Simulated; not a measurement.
# Magnetic state of NiC4N6 from several starts, part 2 of 2

Wanted: the moments of NiC4N6 and the energy of each order that was tried.

Plane-wave spin-polarised DFT; first run at PBEsol with U = 6 eV on Ni d; each input names its own settings.

So far. Step 2 (Run 1 (ferro ++)): The run ends ferromagnetic, with moments up to 1.69 μB.

## Step 3: Start 2: antiferro +−

Level of this step: PBEsol with U = 6 eV on Ni d; plane-wave spin-polarised DFT, collinear, default PAW files, self-consistent single point.

Now an order with opposed moments, at the same cutoff and smearing.

The shells start from the occupation matrices of the lowest run so far, in the hope that the orders share one orbital state.

Input file input.yaml:

```yaml
crystal:
  lattice:
    - [6.049185, 0.0, 0.0]
    - [0.0, 7.059777, 0.0]
    - [0.0, 0.0, 7.269759]
  atoms:
    - { symbol: Ni, position: [0.5, 0.5, 0.5], spin: 2.0 }
    - { symbol: Ni, position: [0.0, 0.0, 0.0], spin: -2.0 }
    - { symbol: C, position: [0.743176, 0.155536, 0.655453] }
    - { symbol: C, position: [0.243176, 0.344464, 0.844547] }
    - { symbol: C, position: [0.743176, 0.155536, 0.344547] }
    - { symbol: C, position: [0.243176, 0.344464, 0.155453] }
    - { symbol: C, position: [0.756824, 0.655536, 0.155453] }
    - { symbol: C, position: [0.256824, 0.844464, 0.344547] }
    - { symbol: C, position: [0.256824, 0.844464, 0.655453] }
    - { symbol: C, position: [0.756824, 0.655536, 0.844547] }
    - { symbol: "N", position: [0.827377, 0.72728, 0.0] }
    - { symbol: "N", position: [0.327377, 0.77272, 0.5] }
    - { symbol: "N", position: [0.798256, 0.096838, 0.200681] }
    - { symbol: "N", position: [0.298256, 0.403162, 0.299319] }
    - { symbol: "N", position: [0.701744, 0.596838, 0.299319] }
    - { symbol: "N", position: [0.201744, 0.903162, 0.200681] }
    - { symbol: "N", position: [0.201744, 0.903162, 0.799319] }
    - { symbol: "N", position: [0.701744, 0.596838, 0.700681] }
    - { symbol: "N", position: [0.298256, 0.403162, 0.700681] }
    - { symbol: "N", position: [0.798256, 0.096838, 0.799319] }
    - { symbol: "N", position: [0.672623, 0.22728, 0.5] }
    - { symbol: "N", position: [0.172623, 0.27272, 0.0] }
magnetization:
  spin_polarized: true
kpoints:
  mp_grid: { grid: [4, 4, 4] }
hamiltonian:
  xc: pbesol
  hubbard:
    occupation_matrices:
      a0_more:
        matrix:
          - [0.9895, 0.0, 0.0, -0.0005, -0.0001]
          - [0.0, 0.9942, -0.0008, 0.0, 0.0]
          - [0.0, -0.0008, 0.9928, 0.0, 0.0]
          - [-0.0005, 0.0, 0.0, 0.995, -0.0003]
          - [-0.0001, 0.0, 0.0, -0.0003, 0.9937]
      a0_less:
        matrix:
          - [0.787, 0.0, 0.0, -0.1896, -0.2991]
          - [0.0, 0.3738, -0.3391, 0.0, 0.0]
          - [0.0, -0.3391, 0.8033, 0.0, 0.0]
          - [-0.1896, 0.0, 0.0, 0.8102, -0.2886]
          - [-0.2991, 0.0, 0.0, -0.2886, 0.5327]
      a1_more:
        matrix:
          - [0.9895, 0.0, 0.0, -0.0005, 0.0001]
          - [0.0, 0.9942, 0.0008, 0.0, 0.0]
          - [0.0, 0.0008, 0.9928, 0.0, 0.0]
          - [-0.0005, 0.0, 0.0, 0.995, 0.0003]
          - [0.0001, 0.0, 0.0, 0.0003, 0.9937]
      a1_less:
        matrix:
          - [0.787, 0.0, 0.0, -0.1896, 0.2991]
          - [0.0, 0.3738, 0.3391, 0.0, 0.0]
          - [0.0, 0.3391, 0.8033, 0.0, 0.0]
          - [-0.1896, 0.0, 0.0, 0.8102, 0.2886]
          - [0.2991, 0.0, 0.0, 0.2886, 0.5327]
    sites:
      - { site: 0, l: d, u_eff: 6.0, starting_ns: [{ spin: up, occupation_matrix: a0_more }, { spin: down, occupation_matrix: a0_less }] }
      - { site: 1, l: d, u_eff: 6.0, starting_ns: [{ spin: up, occupation_matrix: a1_less }, { spin: down, occupation_matrix: a1_more }] }
    projectors: ortho-atomic
scf:
  occupations: { method: fermi_dirac, width: 0.1 }
  lower_state_search: "off"
checkpoint:
  write: ground.run
  compress: false
  write_wavefunctions: false
  write_every: 100000
```

Run with:

```bash
> dft run input.yaml --threads 16 --pin off --max-ram 30720MiB --backend cpu --events-out ev --progress --plain --runs-dir out
```

Numbers of over 12 decimals in the logs are rounded to 6 here.

Log:

```text
[...]
Crystal: 22 atoms, lattice volume = 310.462 Å³
Basis set: ecut = 420 eV, 6075 PW (Γ)
Bands: 88, of which v1, the nominal top of the filled ones, is band 64 counted from 1 (63 counted from 0)
Symmetry: 4 space group operations
[...]
k-points: 30 of 64
[...]
Starting moments: Σ|m| = 4 μB on 2 of 22 sites
Starting magnetic order: altermagnet, d-wave, planar spin-momentum locking; spin-degenerate planes through Γ normal to [0 1 0], [1 0 0] of the run's lattice
[...]
SCF iter   1: F=—  HF=-18130.869857 eV  |F-HF|=—  |Δ(HF+E_count)|=         —  Δρ=1.04e-1 (↑1.04e-1 ↓1.04e-1)  dr2=1.08e2  dr2_m=6.70e0  M=-0.000 μB ∫|m|=1.832 μB  β_m=0.30  ethr=3.10e-3  ⟨swp⟩=5.9  Hψ=24184  notcnv=0  defer=88
[...]
SCF iter  17: F=-18113.756753 eV  HF=-18113.756753 eV  |F-HF|=4.37e-8  |Δ(HF+E_count)|=   1.15e-6  Δρ=2.57e-6 (↑2.46e-6 ↓2.57e-6)  dr2=2.22e-8  dr2_m=6.81e-9  M=-0.000 μB ∫|m|=4.041 μB  ethr=4.78e-11  ⟨swp⟩=3.1  Hψ=12938  notcnv=0
SCF 1 converged in 17 iterations: F = -18113.756753 eV  dr2 = 2.22e-8
[...]
SCF converged after 17 iterations
Magnetization: -0.0000 μB (64.0000 up, 64.0000 down)
Absolute magnetization: 4.0410 μB (∫|ρ↑−ρ↓|, with the PAW one-centre terms)
[...]
Per-site moments (μB) at R_I (Å): [(1.685060, 0.833732), (-1.685062, 0.833732), (-0.00288895, 0.483978), (0.00288898, 0.483978), (-0.00288895, 0.483978), (0.00288898, 0.483978), (0.00288898, 0.483978), (-0.00288895, 0.483978), (-0.00288895, 0.483978), (0.00288898, 0.483978), (-0.016533, 0.540332), (0.016534, 0.540332), (-0.014373, 0.483978), (0.014373, 0.483978), (0.014373, 0.483978), (-0.014373, 0.483978), (-0.014373, 0.483978), (0.014373, 0.483978), (0.014373, 0.483978), (-0.014373, 0.483978), (0.016534, 0.540332), (-0.016533, 0.540332)]
Free energy (F): -18113.756753 eV
[...]
Internal energy: -18113.756753 eV  (E = F + TS)
E sigma→0 (E₀):  -18113.756753 eV
Entropy (-TS):   -0.000000 eV (-0.000 meV/atom)
Fermi energy:    3.073138 eV
[...]
--- Specified on-site occupations, and those of the state reported ---
  electrons in the specified blocks: 16.5444 specified, 16.5416 found
  site 1 (l=d) ↑: largest change of an orbital's occupation 0.0015; electrons 3.3070 specified, 3.3059 found; spectral distance 0.0017
  site 0 (l=d) ↓: largest change of an orbital's occupation 0.0015; electrons 3.3070 specified, 3.3059 found; spectral distance 0.0017
[...]
Occupation matrices written to <dir>
```

It took 12 s on 16 threads of Arm Neoverse V2, shared host; peak memory 3.3 GiB; 3.1 min of CPU time.

Site moment by atom:

| atom | site moment (μB) |
| --- | --- |
| Ni1 | 1.69 |
| Ni2 | -1.69 |
| C3 | 0.00 |
| C4 | 0.00 |
| C5 | 0.00 |
| C6 | 0.00 |
| C7 | 0.00 |
| C8 | 0.00 |
| C9 | 0.00 |
| C10 | 0.00 |
| N11 | -0.02 |
| N12 | 0.02 |
| N13 | -0.01 |
| N14 | 0.01 |
| N15 | 0.01 |
| N16 | -0.01 |
| N17 | -0.01 |
| N18 | 0.01 |
| N19 | 0.01 |
| N20 | -0.01 |
| N21 | 0.02 |
| N22 | -0.02 |

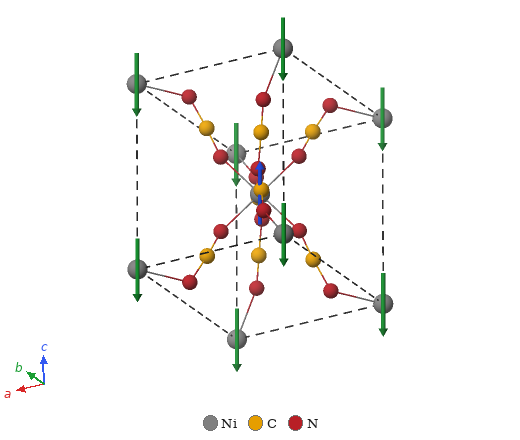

Site moment as arrows, the longest 1.69 μB. Up and down stand for the sign. Arrows give size and sign along the axis of quantisation, drawn up and down the page. The two directions have two colours. Some periodic images of atoms are drawn too.

The run ends antiferromagnetic, with moments up to 1.69 μB, 0.360 meV an atom above the first run in free energy.

## Step 4: Ranking

Lowest of the starts tried; no proof of the ground state. Ranking, by row:

```csv
typed order,final state,order kept,energy over the lowest (meV an atom),energy (meV a magnetic atom),largest moment (μB),net moment (μB a cell),atoms
ferro ++,ferromagnetic,yes,0,0,1.685,4,22
antiferro +-,antiferromagnetic,yes,0.36,3.961,1.685,0,22
```

## Step 5: Outcome

```json
{
 "lowest state found": "ferromagnetic (typed ferro ++)",
 "largest site moment in that state": "1.69 μB",
 "net moment a cell in that state": "4 μB",
 "next state": "antiferromagnetic, 3.96 meV a magnetic atom higher"
}
```

Of the runs that finished, the ferromagnetic state from the start «ferro ++» lies lowest, with moments up to 1.69 μB, 4.0 meV a magnetic atom below the next, an antiferromagnetic state. The moments on Ni change by no more than 1 % between the orders, so they keep their size.

Caveats: Only 2 distinct collinear end states were compared; further patterns, canted and longer-period orders are not in the ranking. The cell is a computed entry of a database, at its computed volume; whether it is the phase that this substance takes at low temperature was not checked, so the results belong to this structure alone.

[Logs and program files are shortened in this print: banners, set-up blocks, solver, clock and traceback lines can be left out without a mark of their own.]

[Logs are printed without paths, hosts, clocks, repeated set-up lines and the standing remarks that a program may print on its own settings, such as how far it seeks lower states.]

[Hosts, paths, dates, database ids (printed as entryN), source tags and the programs' standing remarks are cut or masked in the printed files.]

[Where a cell is said to come from a database of computed structures, the database is the Materials Project.]
